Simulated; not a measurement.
## Ga₂HN₂: single-point calculation

System: Ga₂HN₂ (slab, 5 atoms in the cell).
Method: DFT, PBE, plane waves, PAW, PAW set soft_1, spin-polarised.

The structure derives from a Materials Project entry. Figures and captions count atoms from 1; the log counts them from 0 in places.

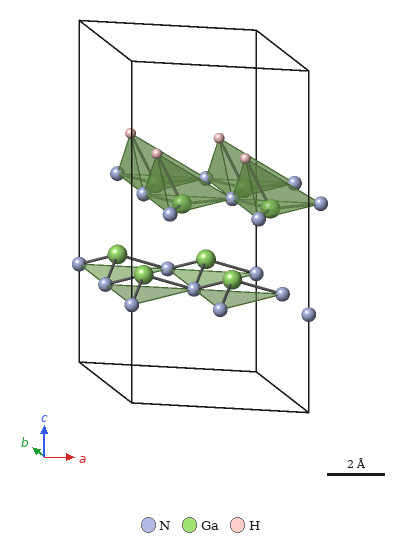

Fig. 1: The structure as given in the input (polyhedral view of the 2 × 2 repeat of the cell, with the vacuum cut short, seen slightly off an axis; polyhedra are completed across the faces of the cell). An atom can appear more than once, as a periodic image.

## Input
```yaml
crystal:
  lattice:
    - [3.2165072889, 0.0, 0.0]
    - [-1.6082536444, 2.7855770236, 0.0]
    - [0.0, 0.0, 19.1000974262]
  atoms:
    - { symbol: "N", position: [0.0, 0.0, 0.2094230155] }
    - { symbol: Ga, position: [0.3333333333, 0.6666666666, 0.2437980654] }
    - { symbol: "N", position: [0.3333333333, 0.6666666666, 0.3979088303] }
    - { symbol: Ga, position: [0.6666666667, 0.3333333333, 0.3952208477] }
    - { symbol: H, position: [0.3333333333, 1.1666666667, 0.4939829722], spin: 1.0 }
basis:
  ecutwfc: "700 eV"
kpoints:
  mp_grid: { grid: [9, 9, 1] }
hamiltonian:
  xc: pbe
  pseudopotentials: { kind: paw, paw: { folder: soft_1 } }
scf:
  occupations: { method: gaussian, width: 0.05 }
output:
  forces: true
  eigenvalues: true
magnetization:
  spin_polarized: true
efield:
  axis: 3
  dipole_correction: true
  ramp_width: 0.04
```

Run as:
```bash
dft run input.yaml --threads 1 --pin off --max-ram 3072MiB --backend cpu --events-out ev --progress --plain --runs-dir out
```

## The program's output
```
Engine: dft, aarch64-unknown-linux-gnu
Pseudopotentials: kind: paw
Pseudopotential: N, paw, valence charge 5, recommended cutoff 420 eV (normal), [file]
Pseudopotential: Ga, paw, valence charge 13, recommended cutoff 420 eV (normal), [file]
Pseudopotential: H, paw, valence charge 1, recommended cutoff 420 eV (normal), [file]
Functional definition: PBE
  parameter kappa = 0.804
  parameter beta = 0.06672455060314922
  exchange = pbe_x(kappa = kappa, mu = beta*pi^2/3)
  correlation = pbe_c(beta = beta)
Crystal: 5 atoms, lattice volume = 171.134 Å³
Basis set: ecut = 700 eV, 7061 PW (Γ), exchange–correlation on 60×60×360 points (8 copies of the dense FFT grid, shifted against one another)
Bands: 24, of which v1, the nominal top of the filled ones, is band 19 counted from 1 (18 counted from 0)
Symmetry: 2 space group operations
k-points: 25 of 81 (time reversal used)
Non-local potential: N, projectors of the file, l = 0: 2, l = 1: 2, l = 2: 1
Non-local potential: Ga, projectors of the file, l = 0: 2, l = 1: 2, l = 2: 3, l = 3: 1
Non-local potential: H, projectors of the file, l = 0: 2, l = 1: 1
PAW form: soft (Blöchl's): semilocal exchange-correlation on the pseudo side does not see the compensation charge
PAW one-centre angular grid: N, 110 points (default); XC on 64 Gauss nodes
PAW one-centre angular grid: Ga, 590 points (default); XC on 64 Gauss nodes
PAW one-centre angular grid: H, 110 points (default); XC on 64 Gauss nodes
Initial density: superposition of atomic densities (neutral atoms: chi_scale 0, normalization atom)
Starting moments: Σ|m| = 1 μB on 1 of 5 sites
Initial wavefunctions: pseudopotential atomic-orbital guess
Functional: x = pbe(κ = 0.804, μ = 0.2195149727645171), c = pbe(β = 0.06672455060314922)
SCF iter   1: F=—  HF=-8351.849262 eV  |F-HF|=—  |Δ(HF+E_count)|=         —  Δρ=4.58e-2 (↑4.58e-2 ↓4.26e-2)  dr2=1.95e1  dr2_m=1.52e-2  M=1.000 μB ∫|m|=1.001 μB  β_m=1.00  ethr=3.10e-3  p=0.000 e·Å  D=1.03e-8 V/Å  ΔV_dip=-0.00 eV  dr2_dipole=9.10e-1  V_vac-E_F(+/−)=8.05/8.05 eV  ⟨swp⟩=6.7  Hψ=5955  notcnv=0
efield: sawtooth ramp at fractional position 0.8317 (placed from the atoms, in the widest stretch of the axis that holds none; the zero of the levels goes with the place), width 0.0400; the density the first Hamiltonian is built on has a dipole p = 0.000 e·Å; the dipole correction subtracts the counter field D = 1.03e-8 V/Å, which shifts the + side's vacuum level by -0.00 eV against the − side's; the planar-averaged density in the ramp window peaks in size at 2.9e-7 e/Å³
preconditioner: auto → none  [insulator: Δε(μ)=0.554 eV  Ē_g=15.091 eV  σ=0.050 eV  W_gap=1.00  n_scr=12 (ndim 8)  ℏωp=17.3 eV  f_vac=0.578  D(μ)=0.00/eV (n_scr^D=0)  ε∞_Penn≈2.3]
SCF iter   2: F=—  HF=-8350.350325 eV  |F-HF|=—  |Δ(HF+E_count)|=    1.50e0  Δρ=4.29e-2 (↑3.46e-2 ↓4.29e-2)  dr2=5.69e1  dr2_m=1.98e-1  M=0.060 μB ∫|m|=0.398 μB  β_m=0.30  ethr=3.10e-3  p=0.393 e·Å  D=4.16e-1 V/Å  ΔV_dip=-7.95 eV  dr2_dipole=2.31e1  V_vac-E_F(+/−)=1.92/9.87 eV  ⟨swp⟩=4.0  Hψ=3317  notcnv=0  defer=66  κ⁻¹=1.0e0(r=1)
SCF iter   3: F=—  HF=-8349.291684 eV  |F-HF|=—  |Δ(HF+E_count)|=    1.06e0  Δρ=2.67e-2 (↑2.67e-2 ↓2.27e-2)  dr2=2.41e1  dr2_m=1.45e-2  M=0.687 μB ∫|m|=0.734 μB  β_m=0.30  ethr=3.10e-3  p=-0.171 e·Å  D=-1.81e-1 V/Å  ΔV_dip=3.45 eV  dr2_dipole=8.69e0  V_vac-E_F(+/−)=7.97/4.52 eV  ⟨swp⟩=3.8  Hψ=3065  notcnv=0  defer=60  κ⁻¹=4.3e-2(r=2)
SCF iter   4: F=—  HF=-8347.495496 eV  |F-HF|=—  |Δ(HF+E_count)|=    1.80e0  Δρ=1.22e-2 (↑1.21e-2 ↓1.22e-2)  dr2=1.65e0  dr2_m=3.77e-2  M=0.977 μB ∫|m|=0.984 μB  β_m=1.00  ethr=3.10e-3  p=0.029 e·Å  D=3.05e-2 V/Å  ΔV_dip=-0.58 eV  dr2_dipole=3.70e-1  V_vac-E_F(+/−)=6.58/7.16 eV  ⟨swp⟩=3.0  Hψ=2182  notcnv=0  defer=59  κ⁻¹=1.6e-3(r=3)
SCF iter   5: F=—  HF=-8347.412027 eV  |F-HF|=—  |Δ(HF+E_count)|=   8.35e-2  Δρ=7.70e-3 (↑7.65e-3 ↓7.70e-3)  dr2=6.33e-1  dr2_m=2.77e-3  M=1.000 μB ∫|m|=1.023 μB  β_m=1.00  ethr=3.10e-3  p=0.049 e·Å  D=5.22e-2 V/Å  ΔV_dip=-1.00 eV  dr2_dipole=1.85e-1  V_vac-E_F(+/−)=6.40/7.39 eV  ⟨swp⟩=2.0  Hψ=1804  notcnv=0  defer=61  κ⁻¹=1.9e-4(r=4)
SCF iter   6: F=—  HF=-8347.336647 eV  |F-HF|=—  |Δ(HF+E_count)|=   7.54e-2  Δρ=4.15e-3 (↑3.93e-3 ↓4.15e-3)  dr2=7.22e-2  dr2_m=9.15e-4  M=0.988 μB ∫|m|=1.022 μB  β_m=1.20  ethr=1.71e-3  p=0.099 e·Å  D=1.05e-1 V/Å  ΔV_dip=-2.01 eV  dr2_dipole=8.08e-3  V_vac-E_F(+/−)=5.24/7.25 eV  ⟨swp⟩=2.9  Hψ=1868  notcnv=0  defer=63
Mixer restart at iter 6: flushing history
spin-set hold released at iteration 6 (site moments contracting): the magnetisation degrees of freedom join the quasi-Newton model from the next iteration; the mixer history was flushed
SCF iter   7: F=—  HF=-8347.368869 eV  |F-HF|=—  |Δ(HF+E_count)|=   3.22e-2  Δρ=4.57e-3 (↑3.48e-3 ↓4.57e-3)  dr2=4.17e-1  dr2_m=2.18e-3  M=0.925 μB ∫|m|=0.976 μB  β_m=1.20  ethr=1.95e-4  p=0.137 e·Å  D=1.44e-1 V/Å  ΔV_dip=-2.76 eV  dr2_dipole=1.66e-1  V_vac-E_F(+/−)=4.60/7.35 eV  ⟨swp⟩=3.4  Hψ=1962  notcnv=0  defer=64  κ⁻¹=1.0e0(r=1)
density mixer auto → broyden: no gap read (density of states about μ 0.60 of a free-electron gas's, 12 screened modes)
SCF iter   8: F=—  HF=-8347.337588 eV  |F-HF|=—  |Δ(HF+E_count)|=   3.13e-2  Δρ=2.44e-3 (↑2.33e-3 ↓2.44e-3)  dr2=1.90e-2  dr2_m=1.05e-4  M=0.970 μB ∫|m|=1.015 μB  β_m=1.20  ethr=1.95e-4  p=0.102 e·Å  D=1.07e-1 V/Å  ΔV_dip=-2.05 eV  dr2_dipole=1.21e-4  V_vac-E_F(+/−)=5.13/7.18 eV  ⟨swp⟩=3.1  Hψ=1706  notcnv=0  defer=60  κ⁻¹=7.9e-3(r=2)
SCF iter   9: F=—  HF=-8347.339184 eV  |F-HF|=—  |Δ(HF+E_count)|=   1.60e-3  Δρ=1.51e-3 (↑1.51e-3 ↓1.50e-3)  dr2=6.81e-3  dr2_m=1.24e-5  M=0.964 μB ∫|m|=1.012 μB  β_m=1.20  ethr=5.15e-5  p=0.099 e·Å  D=1.04e-1 V/Å  ΔV_dip=-1.99 eV  dr2_dipole=2.14e-5  V_vac-E_F(+/−)=5.16/7.15 eV  ⟨swp⟩=2.0  Hψ=1674  notcnv=0  defer=60  κ⁻¹=4.3e-3(r=3)
SCF iter  10: F=—  HF=-8347.340931 eV  |F-HF|=—  |Δ(HF+E_count)|=   1.75e-3  Δρ=5.04e-4 (↑5.04e-4 ↓4.76e-4)  dr2=2.11e-3  dr2_m=1.63e-5  M=0.969 μB ∫|m|=1.016 μB  β_m=1.20  ethr=1.84e-5  p=0.095 e·Å  D=1.01e-1 V/Å  ΔV_dip=-1.92 eV  dr2_dipole=6.18e-4  V_vac-E_F(+/−)=5.14/7.06 eV  ⟨swp⟩=2.0  Hψ=1402  notcnv=0  defer=60  κ⁻¹=4.9e-4(r=4)
SCF iter  11: F=—  HF=-8347.341193 eV  |F-HF|=—  |Δ(HF+E_count)|=   2.63e-4  Δρ=1.82e-4 (↑1.82e-4 ↓1.44e-4)  dr2=2.18e-4  dr2_m=1.61e-5  M=0.961 μB ∫|m|=1.010 μB  β_m=1.20  ethr=5.69e-6  p=0.097 e·Å  D=1.03e-1 V/Å  ΔV_dip=-1.97 eV  dr2_dipole=6.80e-5  V_vac-E_F(+/−)=5.10/7.07 eV  ⟨swp⟩=1.2  Hψ=1150  notcnv=0  defer=60  κ⁻¹=1.0e-4(r=5)
SCF iter  12: F=—  HF=-8347.341206 eV  |F-HF|=—  |Δ(HF+E_count)|=   1.23e-5  Δρ=7.92e-5 (↑7.92e-5 ↓7.70e-5)  dr2=3.05e-5  dr2_m=1.74e-7  M=0.962 μB ∫|m|=1.010 μB  β_m=1.20  ethr=5.88e-7  p=0.097 e·Å  D=1.02e-1 V/Å  ΔV_dip=-1.95 eV  dr2_dipole=4.13e-6  V_vac-E_F(+/−)=5.11/7.06 eV  ⟨swp⟩=1.9  Hψ=1308  notcnv=0  defer=60  κ⁻¹=1.4e-5(r=6)
SCF iter  13: F=—  HF=-8347.341140 eV  |F-HF|=—  |Δ(HF+E_count)|=   6.54e-5  Δρ=3.88e-5 (↑3.88e-5 ↓3.25e-5)  dr2=9.01e-6  dr2_m=6.53e-7  M=0.963 μB ∫|m|=1.010 μB  β_m=1.20  ethr=8.23e-8  p=0.096 e·Å  D=1.02e-1 V/Å  ΔV_dip=-1.95 eV  dr2_dipole=2.96e-6  V_vac-E_F(+/−)=5.12/7.06 eV  ⟨swp⟩=2.1  Hψ=1644  notcnv=0  defer=60  κ⁻¹=9.4e-7(r=7)
SCF iter  14: F=—  HF=-8347.341142 eV  |F-HF|=—  |Δ(HF+E_count)|=   1.52e-6  Δρ=1.39e-5 (↑1.39e-5 ↓1.28e-5)  dr2=4.79e-7  dr2_m=3.48e-8  M=0.963 μB ∫|m|=1.011 μB  β_m=1.20  ethr=2.43e-8  p=0.097 e·Å  D=1.02e-1 V/Å  ΔV_dip=-1.95 eV  dr2_dipole=1.80e-8  V_vac-E_F(+/−)=5.12/7.07 eV  ⟨swp⟩=1.7  Hψ=1390  notcnv=0  defer=60  κ⁻¹=4.4e-7(r=8)
SCF iter  15: F=—  HF=-8347.341142 eV  |F-HF|=—  |Δ(HF+E_count)|=   5.08e-7  Δρ=5.95e-6 (↑5.95e-6 ↓5.29e-6)  dr2=3.17e-7  dr2_m=1.69e-8  M=0.963 μB ∫|m|=1.010 μB  β_m=1.20  ethr=1.30e-9  p=0.097 e·Å  D=1.02e-1 V/Å  ΔV_dip=-1.95 eV  dr2_dipole=1.09e-7  V_vac-E_F(+/−)=5.12/7.07 eV  ⟨swp⟩=2.1  Hψ=1924  notcnv=0  defer=60  κ⁻¹=2.2e-7(r=8)
SCF iter  16: F=-8347.341142 eV  HF=-8347.341142 eV  |F-HF|=5.74e-9  |Δ(HF+E_count)|=   6.06e-8  Δρ=1.64e-6 (↑1.64e-6 ↓1.51e-6)  dr2=1.85e-8  dr2_m=3.31e-10  M=0.963 μB ∫|m|=1.010 μB  ethr=2.70e-10  p=0.097 e·Å  D=1.02e-1 V/Å  ΔV_dip=-1.95 eV  dr2_dipole=5.16e-9  V_vac-E_F(+/−)=5.12/7.07 eV  ⟨swp⟩=10.8  Hψ=6254  notcnv=0
SCF 1 converged in 16 iterations: F = -8347.341142 eV  dr2 = 1.85e-8
  greatest PAW one-centre occupation: 0.995 electrons in one spin orbital (limit 2), on the Ga atom at site 3 (counted from 0), in its partial waves of l = 2
```

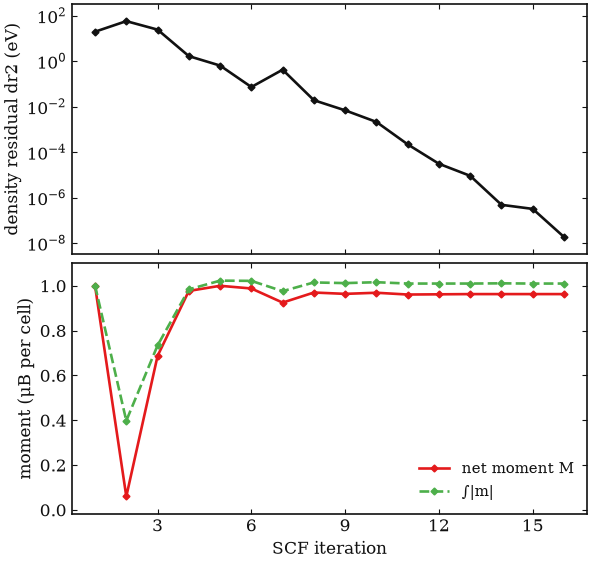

Fig. 2: Convergence of the self-consistent field: density residual dr2 and magnetic moment against the SCF iteration. The residual falls unevenly and jumps up by a factor of two or more 2 times on the way down. The net moment starts and ends at 1.0 μB per cell, with excursions between 0.1 and 1.0 on the way.

```
this state was not tested for a lower state beside it, because the mixer in use, unlike msr1, does not test its closes by its own steps (another_mixer; see scf.mixing.algorithm and scf.lower_state_search)
SCF converged after 16 iterations
Magnetization: 0.9628 μB (18.9814 up, 18.0186 down)
Absolute magnetization: 1.0102 μB (∫|ρ↑−ρ↓|, with the PAW one-centre terms)
Spin contamination: 0.0093 ħ² per cell (⟨S²⟩ above its minimum at these occupations)
Per-site moments (μB) at R_I (Å): [(0.03587020647751978, 0.8125014163402671), (9.493621539570183e-5, 0.8125014163402671), (0.1671080256066115, 0.7663263736323999), (0.0052706476615016744, 0.7663263736323999), (0.5363526949827263, 0.8672843026938062)]
Free energy (F): -8347.341142 eV
Harris-Foulkes:  -8347.341142 eV  (|F-HF|=5.74e-9)
Internal energy: -8347.340214 eV  (E = F + TS)
E sigma→0 (E₀):  -8347.340678 eV
Entropy (-TS):   -0.000929 eV (-0.186 meV/atom)
Fermi energy:    -1.428093 eV
Dipole field:    D = 0.102182 V/Å  (p = 0.096638 e·Å, saw-weighted, corrected)
Work function:   Φ+ = 5.1151 eV   Φ− = 7.0667 eV
Levels:          The Fermi level and band energies are counted from a zero that moves with the ramp; work functions are not
--- Per-component energies (eV) ---
  E_band       = -434.176966
  E_kinetic    = 484.124835
  E_local      = -24551.653632  (includes V_loc(G=0)·N_el)
  E_nonlocal   = -109.909659
  E_hartree    = 12436.762704
  E_xc         = -249.622471
  E_vxc        = -267.802158  (∫ρ·V_xc dr)
  E_paw        = -4244.750092  (= ΣΔE_a)
  E_vpaw       = -864.756009  (= ΣTr[D̂ρ^β])
  E_aug_tail   = -0.000154  (compensation charges beyond the density's cutoff)
  E_efield     = 0.004937  (sawtooth field / dipole correction)
  E_vefield    = 2.303347  (∫n·V_field dr)
  E_ewald      = 7887.703319
  E_smearing   = -0.000929  (= −TS)
  E_closure    = -0.000000  (closes the sum)
  Σ components = -8347.341142   (vs F -8347.341142, Δ=0.00e0)
--- Forces (eV/Å), atoms counted from 1 ---
  atom   1  N     -0.00191917    -0.00110803     2.76730779
  atom   2  Ga    -0.00065299    -0.00037700    -2.69172686
  atom   3  N     -0.07794580    -0.04500203    -0.98772243
  atom   4  Ga    -0.09973014    -0.05757922     0.91728233
  atom   5  H      0.18024658     0.10406541    -0.00515699
  max |Σ_I F_I| component: 1.62e-5 eV/Å
--- Band table (eV; the first three rows and the last of 50) ---
  k-point 0 ↑: bands = ["-18.4723", "-16.4344", "-16.4330", "-16.1535", "-16.1494", "-16.0657", "-15.5877", "-14.9350", "-14.9348", "-14.7813", "-14.7808", "-14.3498", "-7.4225", "-5.1790", "-3.5734", "-3.5275", "-2.9617", "-1.4045", "-1.4032", "0.0132", "1.2067", "3.3359", "4.4559", "5.0743"]
  k-point 1 ↑: bands = ["-18.3791", "-16.4346", "-16.3995", "-16.1667", "-16.1543", "-16.0134", "-15.5299", "-14.9445", "-14.9222", "-14.7889", "-14.7746", "-14.2448", "-7.2341", "-5.3729", "-4.1473", "-3.7789", "-2.7687", "-2.2077", "-1.5841", "0.3671", "1.8256", "3.5169", "4.7088", "5.3134"]
  k-point 2 ↑: bands = ["-18.1558", "-16.4172", "-16.3119", "-16.2048", "-16.1596", "-15.9177", "-15.3361", "-14.9437", "-14.8995", "-14.8057", "-14.7478", "-13.9271", "-6.8953", "-6.3932", "-4.5737", "-4.3064", "-3.3532", "-2.5561", "-2.0093", "0.7508", "2.7102", "3.9109", "4.7377", "5.4791"]
  k-point 24 ↓: bands = ["-17.6601", "-16.3133", "-16.2666", "-16.1739", "-16.1177", "-15.8276", "-14.9191", "-14.8952", "-14.8179", "-14.6716", "-14.2762", "-12.7845", "-9.0847", "-6.8901", "-5.7396", "-3.8761", "-3.3339", "-2.1713", "-0.3348", "0.8705", "2.0401", "3.7742", "4.6213", "6.2067"]
```

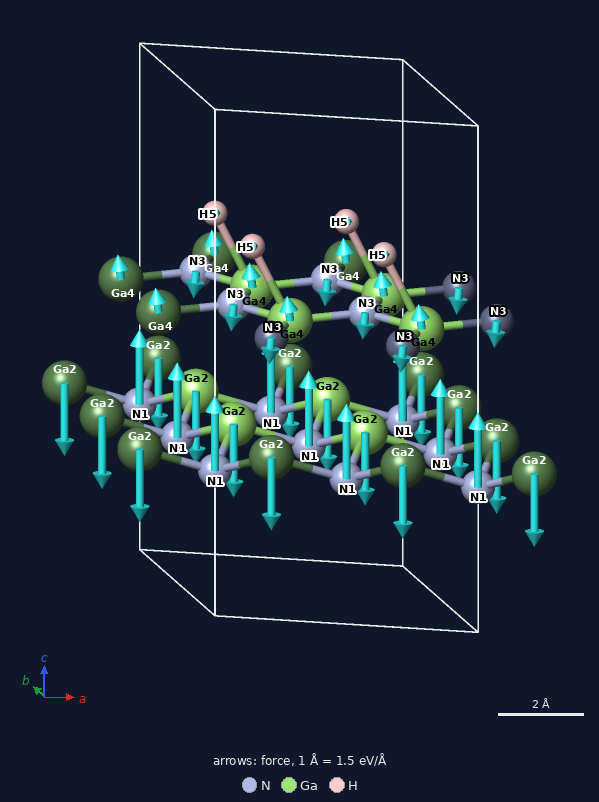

Fig. 3: Forces on the atoms as teal arrows (ball-and-stick view of the 2 × 2 repeat of the cell, with the vacuum cut short, seen slightly off an axis; neighbours outside the cell are drawn fainter; atoms are numbered from 1 in the order of the input). The largest act on N1 (2.77 eV/Å); Ga2 (2.69 eV/Å); N3 (0.99 eV/Å); Ga4 (0.92 eV/Å). The geometry is not a stationary point of this energy.

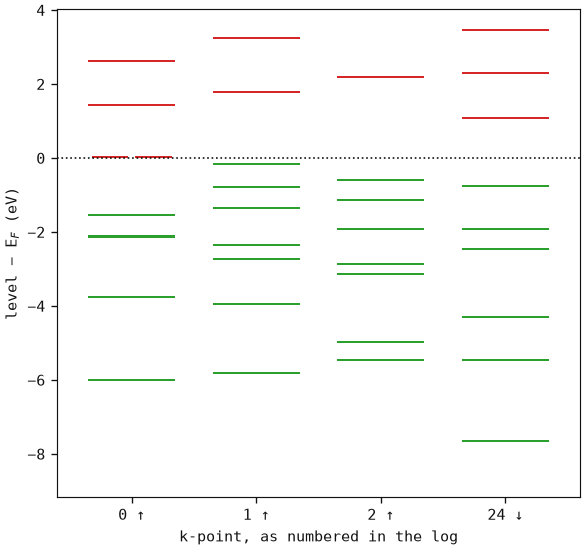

Fig. 4: Kohn–Sham levels near the Fermi level (dotted) at the few k-points that the log prints; levels within 0.02 eV of each other stand side by side. The system is metallic on the full mesh.

## Key numbers

```json
{"quantity": "outcome", "value": "converged"}
{"quantity": "electrons treated", "value": "37"}
{"quantity": "free energy", "value": "−8347.3411 eV"}
{"quantity": "Fermi energy", "value": "−1.428 eV"}
{"quantity": "gap on the k-point mesh", "value": "none (metallic)"}
{"quantity": "net moment of the cell", "value": "0.96 μB"}
{"quantity": "integrated absolute moment", "value": "1.01 μB"}
{"quantity": "largest force (length of the vector)", "value": "2.767 eV/Å"}
{"quantity": "hardware", "value": "1 thread of Arm Neoverse V1, 24 GiB of memory available, shared host"}
{"quantity": "wall time", "value": "66 s"}
{"quantity": "peak memory", "value": "0.7 GiB"}
```

## Notes

Settings chosen away from the usual ones: basis.ecutwfc set to 700 eV (from 420). Warnings of the run: the state was not tested for a lower one.
